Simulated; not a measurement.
# Run report: Ti₅Si, single-point calculation

Ti₅Si (P1, 6 atoms in the cell), computed with DFT PBE, scalar-relativistic, plane waves, PAW, no spin polarisation.

The structure derives from a Materials Project entry. Figures and captions count atoms from 1; the log counts them from 0 in places.

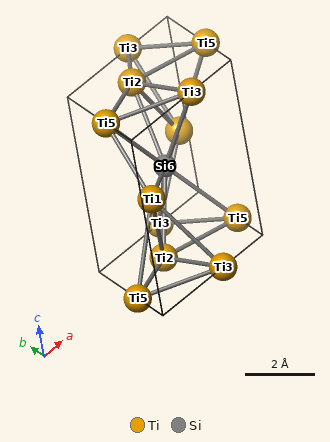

Fig. 1: The input geometry (ball-and-stick view of the cell of the calculation, set on other vectors, seen slightly off an axis; atoms are numbered from 1 in the order of the input).

### Input file
```yaml
crystal:
  lattice:
    - [-2.5228393509, 4.369685935, 0.0]
    - [-5.0456787018, 0.0, 0.0]
    - [-2.5228393509, 1.4565619783, 4.4409048145]
  atoms:
    - { symbol: Ti, position: [0.8828800634, 0.8317487844, 0.4543346384] }
    - { symbol: Ti, position: [0.0, 0.39465, 0.0] }
    - { symbol: Ti, position: [0.60535, 0.0, 0.0] }
    - { symbol: Ti, position: [0.15143967, 0.15143967, 0.54568099] }
    - { symbol: Ti, position: [0.39465, 0.60535, 0.0] }
    - { symbol: Si, position: [0.5, 0.5, 0.5] }
basis:
  ecutwfc: 500
  fft_grid_basis: typed
kpoints:
  mp_grid: { grid: [9, 9, 8] }
hamiltonian:
  xc: pbe
  pseudopotentials: { kind: paw }
scf:
  occupations: { method: gaussian, width: 0.05 }
output:
  forces: true
  stress: true
  eigenvalues: true
  bader: true
  write_density: true
  volumetric_format: npy
```

Machine: 2 threads of AMD EPYC (Zen 5), 64 GiB of memory available, shared host.

Launch command:
```bash
dft run input.yaml --threads 2 --pin off --max-ram 4096MiB --backend cpu --events-out ev --progress --plain --runs-dir out
```

### The program's output
```
Engine: dft, x86_64-unknown-linux-gnu
Pseudopotentials: kind: paw
Pseudopotential: Ti, paw, valence charge 12, recommended cutoff 420 eV (normal), Ti.paw
Pseudopotential: Si, paw, valence charge 4, recommended cutoff 420 eV (normal), Si.paw
Functional definition: PBE
  parameter kappa = 0.804
  parameter beta = 0.06672455060314922
  exchange = pbe_x(kappa = kappa, mu = beta*pi^2/3)
  correlation = pbe_c(beta = beta)
Crystal: 6 atoms, lattice volume = 97.913 Å³
Basis set: ecut = 500 eV, 2477 PW (Γ), exchange–correlation on 80×80×80 points (8 copies of the dense FFT grid, shifted against one another)
Bands: 39, of which v1, the nominal top of the filled ones, is band 32 counted from 1 (31 counted from 0)
Symmetry: 1 space group operations
Space group: P1 (ITA 1), of the structure as read, at distance tolerance 4.6e-5 Å
k-points: 325 of 648 (time reversal used)
Non-local potential: Ti, projectors of the file, l = 0: 3, l = 1: 2, l = 2: 3, l = 3: 1
Non-local potential: Si, projectors of the file, l = 0: 2, l = 1: 2, l = 2: 2
PAW form: soft (Blöchl's): semilocal exchange-correlation on the pseudo side does not see the compensation charge
PAW one-centre angular grid: Ti, 590 points (default); XC on 64 Gauss nodes
PAW one-centre angular grid: Si, 110 points (default); XC on 64 Gauss nodes
Initial density: superposition of atomic densities (neutral atoms: chi_scale 0, normalization atom), corrected by the library's trained network
Initial wavefunctions: pseudopotential atomic-orbital guess
Functional: x = pbe(κ = 0.804, μ = 0.2195149727645171), c = pbe(β = 0.06672455060314922)
SCF iter   1: F=—  HF=-13135.878269 eV  |F-HF|=—  |Δ(HF+E_count)|=         —  Δρ=7.68e-3  dr2=8.14e-2  ethr=1.77e-3  ⟨swp⟩=7.5  Hψ=55540  notcnv=0
preconditioner: auto → Kerker (q_TF=auto, 2.542 Å⁻¹)  [metal: Δε(μ)=0.001 eV  Ē_g=3.327 eV  σ=0.050 eV  W_gap=0.01  n_scr=26 (ndim 8)  ℏωp=18.4 eV  f_vac=0.000  D(μ)=4.12/eV (n_scr^D=26)]
SCF iter   2: F=—  HF=-13135.864302 eV  |F-HF|=—  |Δ(HF+E_count)|=   1.40e-2  Δρ=4.20e-3  dr2=2.76e-2  ethr=1.27e-4  ⟨swp⟩=2.0  Hψ=16983  notcnv=0  defer=467
SCF iter   3: F=—  HF=-13135.857683 eV  |F-HF|=—  |Δ(HF+E_count)|=   6.62e-3  Δρ=6.74e-4  dr2=6.35e-4  ethr=4.31e-5  ⟨swp⟩=2.0  Hψ=16761  notcnv=0  defer=467
SCF iter   4: F=—  HF=-13135.857528 eV  |F-HF|=—  |Δ(HF+E_count)|=   1.55e-4  Δρ=1.39e-4  dr2=2.44e-5  ethr=9.92e-7  ⟨swp⟩=2.0  Hψ=15790  notcnv=0  defer=467
SCF iter   5: F=—  HF=-13135.857524 eV  |F-HF|=—  |Δ(HF+E_count)|=   3.31e-6  Δρ=3.94e-5  dr2=1.69e-6  ethr=3.81e-8  ⟨swp⟩=2.1  Hψ=16454  notcnv=0  defer=467
SCF iter   6: F=—  HF=-13135.857524 eV  |F-HF|=—  |Δ(HF+E_count)|=   1.04e-7  Δρ=1.13e-5  dr2=1.39e-7  ethr=2.63e-9  ⟨swp⟩=2.1  Hψ=20432  notcnv=0  defer=467
SCF iter   7: F=-13135.857524 eV  HF=-13135.857524 eV  |F-HF|=4.74e-9  |Δ(HF+E_count)|=   2.18e-8  Δρ=2.99e-6  dr2=8.38e-9  ethr=1.56e-10  ⟨swp⟩=9.2  Hψ=45403  notcnv=0
SCF 1 converged in 7 iterations: F = -13135.857524 eV  dr2 = 8.38e-9
  greatest PAW one-centre occupation: 0.999 electrons in one spin orbital (limit 2), on the Ti atom at site 3 (counted from 0), in its partial waves of l = 0
```

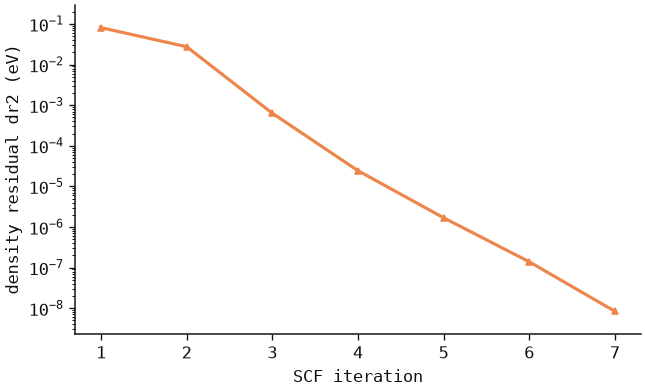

Fig. 2: Convergence of the self-consistent field: density residual dr2 against the SCF iteration. The residual falls at every step.

```
SCF converged after 7 iterations
Free energy (F): -13135.857524 eV
Harris-Foulkes:  -13135.857524 eV  (|F-HF|=4.74e-9)
Internal energy: -13135.851840 eV  (E = F + TS)
E sigma→0 (E₀):  -13135.854682 eV
Entropy (-TS):   -0.005685 eV (-0.947 meV/atom)
Fermi energy:    13.317406 eV
--- Per-component energies (eV) ---
  E_band       = -753.520930
  E_kinetic    = 1408.054079
  E_local      = -4331.797833  (includes V_loc(G=0)·N_el)
  E_nonlocal   = 66.080188
  E_hartree    = 1811.418335
  E_xc         = -545.101705
  E_vxc        = -660.018301  (∫ρ·V_xc dr)
  E_paw        = -5751.791601  (= ΣΔE_a)
  E_vpaw       = -858.671207  (= ΣTr[D̂ρ^β])
  E_aug_tail   = 0.000436  (compensation charges beyond the density's cutoff)
  E_ewald      = -5792.713739
  E_smearing   = -0.005685  (= −TS)
  E_closure    = -0.000000  (closes the sum)
  Σ components = -13135.857524   (vs F -13135.857524, Δ=0.00e0)
--- Forces (eV/Å), atoms counted from 1 ---
  atom   1  Ti    -0.00998905    -0.85245251     0.00829717
  atom   2  Ti     0.09629267     0.13034556     0.11337731
  atom   3  Ti    -0.02940528     0.06283134     0.13047830
  atom   4  Ti    -0.24040740     0.19963076    -0.00593610
  atom   5  Ti     0.07297177     0.24133738    -0.25147303
  atom   6  Si     0.11053402     0.21830432     0.00525203
  max |Σ_I F_I| component: 4.31e-6 eV/Å
--- Stress (GPa, compression-positive) ---
        0.343865       0.920368      -0.498274
        0.920368       0.384932      -0.423227
       -0.498274      -0.423226       0.110415
  P = ⅓ Tr σ = 0.2797 GPa (2.797 kbar)
--- Band table (eV; the first three rows and the last of 325) ---
  k-point 0: bands = ["-43.4040", "-43.3235", "-43.2018", "-43.0769", "-43.0555", "-19.9117", "-19.8210", "-19.8032", "-19.7501", "-19.7189", "-19.7014", "-19.6882", "-19.5393", "-19.4625", "-19.3371", "-19.2946", "-19.2691", "-19.2399", "-19.0128", "-19.0015", "4.3650", "9.6761", "10.6182", "10.6564", "11.5180", "11.5739", "12.1365", "12.3262", "12.3873", "12.4862", "12.5983", "13.1152", "13.2180", "13.4293", "14.3627", "14.3981", "14.6917", "14.7364", "15.0166"]
  k-point 1: bands = ["-43.4011", "-43.3235", "-43.2046", "-43.0770", "-43.0555", "-19.9027", "-19.8205", "-19.8165", "-19.7531", "-19.7069", "-19.6889", "-19.6667", "-19.5362", "-19.4615", "-19.3574", "-19.3030", "-19.2820", "-19.2416", "-19.0140", "-19.0024", "4.4697", "9.6101", "10.3664", "10.7184", "11.0450", "11.9972", "12.0507", "12.2286", "12.2890", "12.5614", "12.6450", "13.0410", "13.4552", "13.4916", "14.3122", "14.5148", "14.6116", "14.7102", "14.8977"]
  k-point 2: bands = ["-43.3938", "-43.3237", "-43.2120", "-43.0772", "-43.0554", "-19.8878", "-19.8358", "-19.8017", "-19.7648", "-19.6882", "-19.6472", "-19.6213", "-19.5337", "-19.4643", "-19.3922", "-19.3553", "-19.2794", "-19.2651", "-19.0167", "-19.0046", "4.7552", "9.2176", "10.1179", "10.5453", "10.9092", "11.8274", "11.9097", "12.1283", "12.3846", "12.6940", "12.7555", "13.2541", "13.5279", "13.5702", "14.2407", "14.4479", "14.6445", "14.7317", "14.8947"]
  k-point 324: bands = ["-43.3793", "-43.3356", "-43.1737", "-43.1050", "-43.0695", "-19.8969", "-19.8433", "-19.7692", "-19.7126", "-19.6756", "-19.6045", "-19.5899", "-19.5242", "-19.4306", "-19.3793", "-19.3216", "-19.2974", "-19.2853", "-19.1773", "-19.0607", "5.2663", "8.6129", "10.2746", "10.4804", "11.2085", "11.5462", "11.7147", "11.8706", "12.3487", "12.6457", "12.7462", "13.4782", "13.6763", "13.8746", "14.0077", "14.2739", "14.4533", "14.5918", "14.7469"]
--- Bader charges: 6 sites ---
  site symbol  charge [e]  shift [e]
     0     Ti      0.5095     0.0008
     1     Ti      0.2334     0.0013
     2     Ti      0.2787     0.0014
     3     Ti      0.5249     0.0008
     4     Ti      0.2233     0.0013
     5     Si     -1.7697     0.0056
  estimated error of the sums over rays = 8.6e-4 e
```

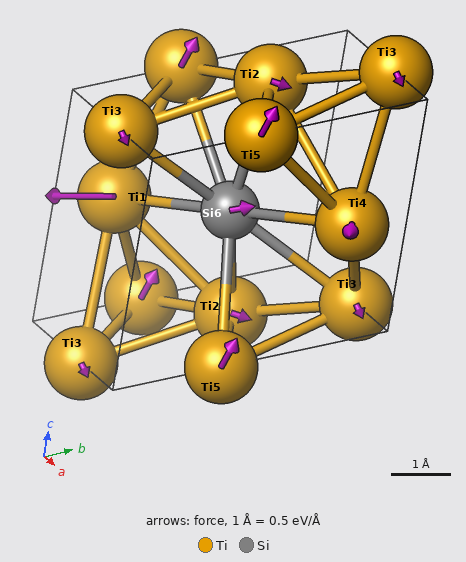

Fig. 3: Forces on the atoms as pink arrows (ball-and-stick view of the cell of the calculation, set on other vectors, seen slightly off an axis; atoms are numbered from 1 in the order of the input). The largest act on Ti1 (0.85 eV/Å); Ti5 (0.36 eV/Å); Ti4 (0.31 eV/Å). The geometry is not a stationary point of this energy.

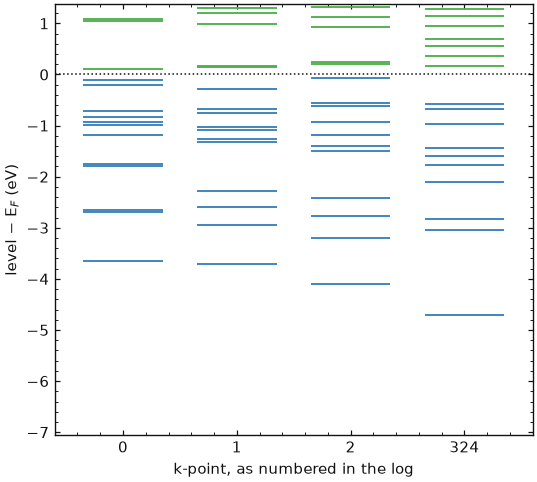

Fig. 4: Kohn–Sham levels near the Fermi level (dotted) at the few k-points that the log prints; levels within 0.02 eV of each other stand side by side. The system is metallic on the full mesh.

### Summary

| quantity | value |
| --- | --- |
| outcome | converged |
| space group (tolerance 0.01 Å) | P1 (1) |
| electrons treated | 64 |
| free energy | −13135.8575 eV |
| Fermi energy | 13.317 eV |
| gap on the k-point mesh | none (metallic) |
| pressure | 0.28 GPa |
| largest force (length of the vector) | 0.853 eV/Å |
| wall time | 53 s (CPU time 1.8 min) |
| peak memory | 1.3 GiB |
